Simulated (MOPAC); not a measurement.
# MNDOD run of LiH (SMILES [LiH])

Aim: the adiabatic ionisation energy of LiH at MNDOD, from 2 runs. 

Program for the calculation: MOPAC 23.2.5.

12 further runs of the same task are left out: 12 set aside as unsound or not needed.

**Measured values to compare with.**

Huber and Herzberg, Constants of Diatomic Molecules quotes, for the gas: bond length 1.5957 Å.

The runs below are set against these values where they give the same quantity.

### Step 1. The system as given

The species is LiH (2 atoms), meant as a singlet with charge 0. SMILES: `[LiH]`. All atoms were displaced at random from a relaxed shape. The run starts from this shape.

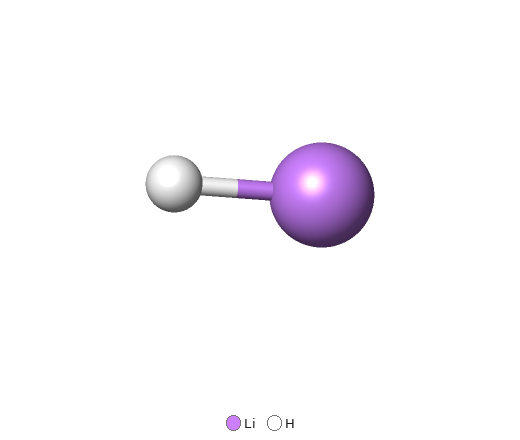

The structure, seen from a chosen angle (lithium purple, hydrogen white).

### Step 2. A geometry optimisation at MNDOD

Input file run.mop:

```
MNDOD MULLIK CYCLES=300 GNORM=0.02 EF DISP PRECISE AUX(PRECISION=6) THREADS=1
HLi charge 0

Li    -0.012959     0.000463    -0.000714
H     -0.006753     0.008924     1.585545
```

The run is started by

```sh
$ mopac run.mop
```

run.out:

```text
MOPAC v23.2.5
MNDOD CALCULATION RESULTS

 *  MNDOD      - The MNDOD Hamiltonian to be used
 *  PRECISE    - TIGHTER CRITERIA TO BE USED
 *  EF         - USE EF ROUTINE FOR MINIMUM SEARCH
 *  THREADS=1  - MULTI-THREADING NOT USED
 *  CYCLES=    - DO A MAXIMUM OF 300 STEPS
 *  GNORM      - EXIT WHEN GRADIENT NORM DROPS BELOW 0.020
 *  AUX        - OUTPUT AUXILIARY INFORMATION
 *  DISP       - PRINT DISPERSION AND HYDROGEN BOND ENERGIES
 *  MULLIK     - THE MULLIKEN ANALYSIS TO BE PERFORMED
MNDOD MULLIK CYCLES=300 GNORM=0.02 EF DISP PRECISE AUX(PRECISION=6) THREADS=1
 HLi charge 0

   ATOM   CHEMICAL          X               Y               Z
  NUMBER   SYMBOL      (ANGSTROMS)     (ANGSTROMS)     (ANGSTROMS)

     1      Li         -0.01295900  *   0.00046300  *  -0.00071400  *
     2       H         -0.00675300  *   0.00892400  *   1.58554500  *

          CARTESIAN COORDINATES

    NO.       ATOM           X           Y           Z

     1        Li         -0.0130      0.0005     -0.0007
     2         H         -0.0068      0.0089      1.5855

           Empirical Formula: H Li  =     2 atoms

      MOLECULAR POINT GROUP   :   C*v

      RHF CALCULATION, NO. OF DOUBLY OCCUPIED LEVELS = 1

          Geometry optimization using EF

          DIAGONAL MATRIX USED AS START HESSIAN

 CYCLE:     1 TIME:   0.000 TIME LEFT:  2.00D  GRAD.:    24.391 HEAT:  41.27995
 CYCLE:     2 TIME:   0.000 TIME LEFT:  2.00D  GRAD.:     8.350 HEAT:  40.17993
 CYCLE:     3 TIME:   0.000 TIME LEFT:  2.00D  GRAD.:     1.154 HEAT:  40.07018
 CYCLE:     4 TIME:   0.008 TIME LEFT:  2.00D  GRAD.:     0.044 HEAT:  40.06791
 CYCLE:     5 TIME:   0.000 TIME LEFT:  2.00D  GRAD.:     0.000 HEAT:  40.06791

     GRADIENT =  0.00032 IS LESS THAN CUTOFF =  0.02000

 -------------------------------------------------------------------------------
 MNDOD MULLIK CYCLES=300 GNORM=0.02 EF DISP PRECISE AUX(PRECISION=6) THREADS=1
 HLi charge 0

     GEOMETRY OPTIMISED USING EIGENVECTOR FOLLOWING (EF).
     SCF FIELD WAS ACHIEVED

                              MNDOD CALCULATION

          FINAL HEAT OF FORMATION =         40.06791 KCAL/MOL =     167.64413 KJ/MOL

          TOTAL ENERGY            =       -437.04176 KCAL/MOL = ELECTRONIC ENERGY + CORE-CORE REPULSION
          ENERGY OF ATOMS         =        477.10967 KCAL/MOL
                              SUM =         40.06791 KCAL/MOL
          DISPERSION ENERGY       =          0.00000 KCAL/MOL
                              SUM =         40.06791 KCAL/MOL = FINAL HEAT OF FORMATION

          TOTAL ENERGY            =        -18.95155 EV
          ELECTRONIC ENERGY       =        -27.18842 EV
          CORE-CORE REPULSION     =          8.23686 EV
          COSMO AREA              =         59.11 SQUARE ANGSTROMS
          COSMO VOLUME            =         42.19 CUBIC ANGSTROMS

          GRADIENT NORM           =          0.00032          =       0.00023 PER ATOM
          IONIZATION POTENTIAL    =          7.448639 EV
          HOMO LUMO ENERGIES (EV) =         -7.449 -1.080
          NO. OF FILLED LEVELS    =          1
          MOLECULAR WEIGHT        =          7.9479         POINT GROUP:  C*v

          MOLECULAR DIMENSIONS (Angstroms)

            Atom       Atom       Distance
            H     2   Li     1     1.45226
            H     2   Li     1     0.00000
           Li     1    H     2     0.00000

          SCF CALCULATIONS        =          6

          WALL-CLOCK TIME         =      0.016 SECONDS
          COMPUTATION TIME        =      0.006 SECONDS

   ATOM   CHEMICAL          X               Y               Z
  NUMBER   SYMBOL      (ANGSTROMS)     (ANGSTROMS)     (ANGSTROMS)

     1      Li         -0.01290799  *   0.00060307  *   0.06630142  *
     2       H         -0.00680401  *   0.00878393  *   1.51852958  *

                             CARTESIAN COORDINATES

   1   Li       -0.012907987     0.000603071     0.066301417
   2    H       -0.006804013     0.008783929     1.518529583

           Empirical Formula: H Li  =     2 atoms

      MOLECULAR POINT GROUP   :   C*v

                  EIGENVALUES
  -7.44864  -1.08027   2.66815   2.66815   9.56792

              NET ATOMIC CHARGES AND DIPOLE CONTRIBUTIONS

  ATOM NO.   TYPE          CHARGE      No. of ELECS.   s-Pop       p-Pop
    1         Li           0.583604        0.4164     0.17745     0.23894
    2          H          -0.583604        1.5836     1.58360
 DIPOLE           X         Y         Z       TOTAL
 POINT-CHG.    -0.017    -0.023    -4.071     4.071
 HYBRID        -0.009    -0.012    -2.095     2.095
 SUM           -0.026    -0.035    -6.165     6.165

          ATOMIC ORBITAL ELECTRON POPULATIONS

     Atom    s        px        py        pz
    1 Li   0.17745   0.00000   0.00001   0.23893
    2  H   1.58360

           MULLIKEN POPULATION ANALYSIS

        MULLIKEN POPULATIONS AND CHARGES

      NO.  ATOM   POPULATION      CHARGE
        1   Li     0.283336      0.716664
        2    H     1.716664     -0.716664

          Chemical-Potential Equalization

          Energy                    =                  NaN   kcal/mol
          Pot(1)                    =                  NaN   eV
          Dipole correction(1)      =                  NaN   au

 *                    *
 * JOB ENDED NORMALLY *
 *                    *

 TOTAL JOB TIME:             0.02 SECONDS

 == MOPAC DONE ==
```

Wall time 0.04 s (1 thread of AMD EPYC 9R45 (Zen 5), shared host).

Step by step:

```
step  energy from the first frame kept (eV)  largest force (eV/Å)
   0                                 0.0000                0.7479
   1                                -0.0477                0.2560
   2                                -0.0525                0.0354
   3                                -0.0526                0.0013
   4                                -0.0526                0.0000
```

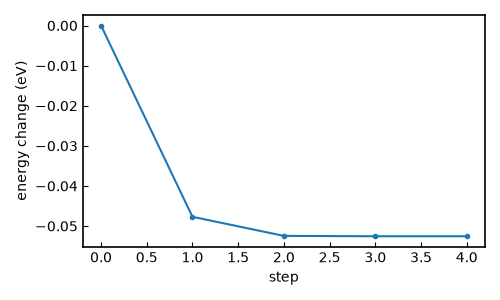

Energy along the run.

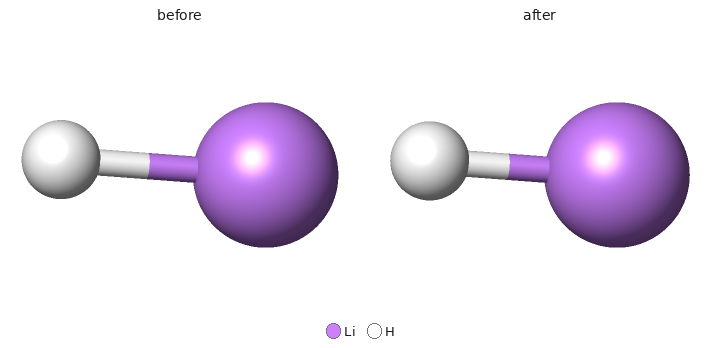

Before and after, at one scale.

After the run. Bond lengths: Li1–H2 1.452 Å.

### Step 3. The doublet cation: a structure relaxation at MNDOD

Input file hli.mop:

```
MNDOD GNORM=0.05 CYCLES=300 CHARGE=1 DISP UHF AUX(PRECISION=9) THREADS=1
job HLi

Li -0.012908 1 0.000603 1 0.066301 1
H -0.006804 1 0.008784 1 1.518530 1
```

The run is started by

```sh
$ mopac hli.mop
```

hli.out:

```text
MOPAC v23.2.5
MNDOD CALCULATION RESULTS

 *  MNDOD      - The MNDOD Hamiltonian to be used
 *  UHF        - UNRESTRICTED HARTREE-FOCK CALCULATION
 *
 *
 *
 *                 CHARGE ON SYSTEM = +1
 *
 *
 *
 *  THREADS=1  - MULTI-THREADING NOT USED
 *  CYCLES=    - DO A MAXIMUM OF 300 STEPS
 *  GNORM      - EXIT WHEN GRADIENT NORM DROPS BELOW 0.050
 *  AUX        - OUTPUT AUXILIARY INFORMATION
 *  DISP       - PRINT DISPERSION AND HYDROGEN BOND ENERGIES
MNDOD GNORM=0.05 CYCLES=300 CHARGE=1 DISP UHF AUX(PRECISION=9) THREADS=1
 job HLi

   ATOM   CHEMICAL          X               Y               Z
  NUMBER   SYMBOL      (ANGSTROMS)     (ANGSTROMS)     (ANGSTROMS)

     1      Li         -0.01290800  *   0.00060300  *   0.06630100  *
     2       H         -0.00680400  *   0.00878400  *   1.51853000  *

          CARTESIAN COORDINATES

    NO.       ATOM           X           Y           Z

     1        Li         -0.0129      0.0006      0.0663
     2         H         -0.0068      0.0088      1.5185

           Empirical Formula: H Li  =     2 atoms

      MOLECULAR POINT GROUP   :   C*v

          UHF CALCULATION, NO. OF ALPHA ELECTRONS =    1
                           NO. OF BETA  ELECTRONS =    0

          Geometry optimization using EF

          DIAGONAL MATRIX USED AS START HESSIAN

 CYCLE:     1 TIME:   0.008 TIME LEFT:  2.00D  GRAD.:    65.042 HEAT:  211.1815
 CYCLE:     2 TIME:   0.000 TIME LEFT:  2.00D  GRAD.:    22.803 HEAT:  202.8554
 CYCLE:     3 TIME:   0.000 TIME LEFT:  2.00D  GRAD.:    10.343 HEAT:  201.1166
 CYCLE:     4 TIME:   0.000 TIME LEFT:  2.00D  GRAD.:     3.976 HEAT:  200.4976
 CYCLE:     5 TIME:   0.008 TIME LEFT:  2.00D  GRAD.:     1.392 HEAT:  200.3514
 CYCLE:     6 TIME:   0.000 TIME LEFT:  2.00D  GRAD.:     0.350 HEAT:  200.3256
 CYCLE:     7 TIME:   0.000 TIME LEFT:  2.00D  GRAD.:     0.098 HEAT:  200.3237
 CYCLE:     8 TIME:   0.000 TIME LEFT:  2.00D  GRAD.:     0.004 HEAT:  200.3236

     GRADIENT =  0.00357 IS LESS THAN CUTOFF =  0.05000

 -------------------------------------------------------------------------------
 MNDOD GNORM=0.05 CYCLES=300 CHARGE=1 DISP UHF AUX(PRECISION=9) THREADS=1
 job HLi

     GEOMETRY OPTIMISED USING EIGENVECTOR FOLLOWING (EF).
     SCF FIELD WAS ACHIEVED

                              MNDOD CALCULATION

          FINAL HEAT OF FORMATION =        200.32358 KCAL/MOL =     838.15385 KJ/MOL

          TOTAL ENERGY            =       -276.78609 KCAL/MOL = ELECTRONIC ENERGY + CORE-CORE REPULSION
          ENERGY OF ATOMS         =        477.10967 KCAL/MOL
                              SUM =        200.32358 KCAL/MOL
          DISPERSION ENERGY       =          0.00000 KCAL/MOL
                              SUM =        200.32358 KCAL/MOL = FINAL HEAT OF FORMATION

          TOTAL ENERGY            =        -12.00235 EV
          ELECTRONIC ENERGY       =        -17.90854 EV
          CORE-CORE REPULSION     =          5.90619 EV
          COSMO AREA              =         64.66 SQUARE ANGSTROMS
          COSMO VOLUME            =         46.44 CUBIC ANGSTROMS

          GRADIENT NORM           =          0.00357          =       0.00252 PER ATOM
          IONIZATION POTENTIAL    =         17.908535 EV
          ALPHA SOMO LUMO (EV)    =        -17.909 -4.806
          NO. OF ALPHA ELECTRONS  =          1
          NO. OF BETA  ELECTRONS  =          0
          MOLECULAR WEIGHT        =          7.9479         POINT GROUP:  C*v

          MOLECULAR DIMENSIONS (Angstroms)

            Atom       Atom       Distance
            H     2   Li     1     2.15309
            H     2   Li     1     0.00000
           Li     1    H     2     0.00000

          SCF CALCULATIONS        =          9

          WALL-CLOCK TIME         =      0.023 SECONDS
          COMPUTATION TIME        =      0.007 SECONDS

   ATOM   CHEMICAL          X               Y               Z
  NUMBER   SYMBOL      (ANGSTROMS)     (ANGSTROMS)     (ANGSTROMS)

     1      Li         -0.01329299  *  -0.00034940  *  -0.28411148  *
     2       H         -0.00641901  *   0.00973640  *   1.86894248  *

                             CARTESIAN COORDINATES

   1   Li       -0.013292986    -0.000349402    -0.284111477
   2    H       -0.006419014     0.009736402     1.868942478

           Empirical Formula: H Li  =     2 atoms

      MOLECULAR POINT GROUP   :   C*v

          ALPHA EIGENVALUES
 -17.90854  -4.80607  -2.30099  -2.30099  -1.68836

           BETA EIGENVALUES
  -5.94904  -4.40327  -2.01480  -2.01480  -1.17110

              NET ATOMIC CHARGES AND DIPOLE CONTRIBUTIONS

  ATOM NO.   TYPE          CHARGE      No. of ELECS.   s-Pop       p-Pop
    1         Li           0.917053        0.0829     0.03362     0.04933
    2          H           0.082947        0.9171     0.91705
 DIPOLE           X         Y         Z       TOTAL
 POINT-CHG.    -0.001    -0.002    -0.454     0.454
 HYBRID        -0.001    -0.002    -0.414     0.414
 SUM           -0.003    -0.004    -0.868     0.868

          ATOMIC ORBITAL ELECTRON POPULATIONS

     Atom    s        px        py        pz
    1 Li   0.03362   0.00000   0.00000   0.04933
    2  H   0.91705

                    (SZ)    =    0.500000
                    (S**2)  =    0.750000

          ATOMIC ORBITAL SPIN POPULATIONS

    Atom   Total    s     px     py     pz
         Atomic
    1 Li  0.0829  0.034  0.000  0.000  0.049
    2  H  0.9171  0.917

 *                    *
 * JOB ENDED NORMALLY *
 *                    *

 TOTAL JOB TIME:             0.02 SECONDS

 == MOPAC DONE ==
```

It took 0.06 s on 1 thread of AMD EPYC 9R45 (Zen 5), shared host.

Step by step:

```
step  energy from the first frame kept (eV)  largest force (eV/Å)
   0                                 0.0000                1.9944
   1                                -0.3611                0.6992
   2                                -0.4365                0.3172
   3                                -0.4633                0.1219
   4                                -0.4696                0.0427
   5                                -0.4708                0.0107
   6                                -0.4708                0.0030
   7                                -0.4708                0.0001
```

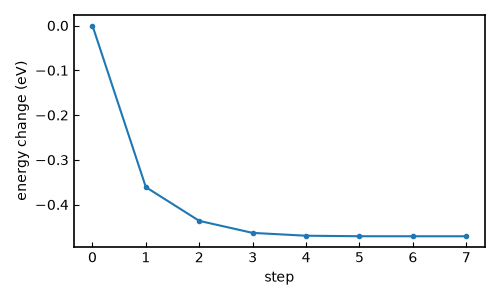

Energy along the run.

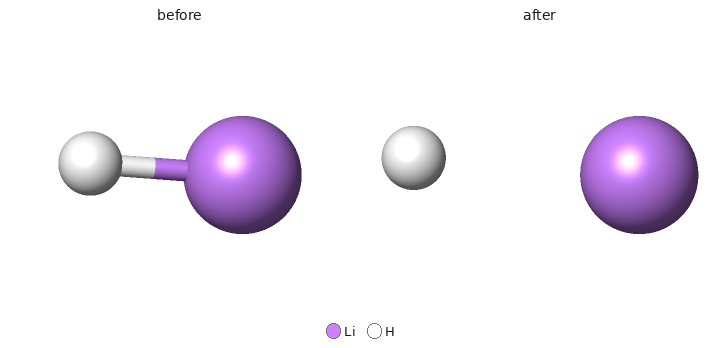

Before and after, at one scale.

After the run. Bond lengths: Li1–H2 2.153 Å.

### Step 4. Summary of results

Level: MNDOD.

| quantity | value |
| --- | --- |
| run 1, MNDOD: total energy at the end | -0.69646 Eh |
| run 1, MNDOD: dipole moment | 6.17 D |
| run 1, MNDOD: HOMO energy | -7.45 eV |
| run 1, MNDOD: LUMO energy | -1.08 eV |
| run 1, MNDOD: HOMO–LUMO gap | 6.37 eV |
| run 1, MNDOD: bond length | 1.452 Å |
| run 1, MNDOD: heat of formation | 40.1 kcal/mol |
| doublet cation: total energy at the end | -0.44108 Eh |
| doublet cation: HOMO energy (over α and β) | -17.91 eV |
| doublet cation: bond length | 2.153 Å |
| doublet cation: heat of formation | 200.3 kcal/mol |
| doublet cation: ⟨S²⟩ | 0.750 |
| adiabatic ionisation energy (to the doublet cation, no zero-point term) | 6.949 eV |

In words: The adiabatic ionisation energy (to the doublet cation, no zero-point term) is 6.95 eV (671 kJ/mol). The bond of the second species stretched far as it relaxed. The optimisation (run 1, MNDOD) took 4 steps and changed the energy by -0.053 eV. The measured bond length is 1.596 Å (Huber and Herzberg, Constants of Diatomic Molecules); the computed value is 0.143 Å (9 %) too low. The optimisation (doublet cation) took 7 steps and changed the energy by -0.471 eV.
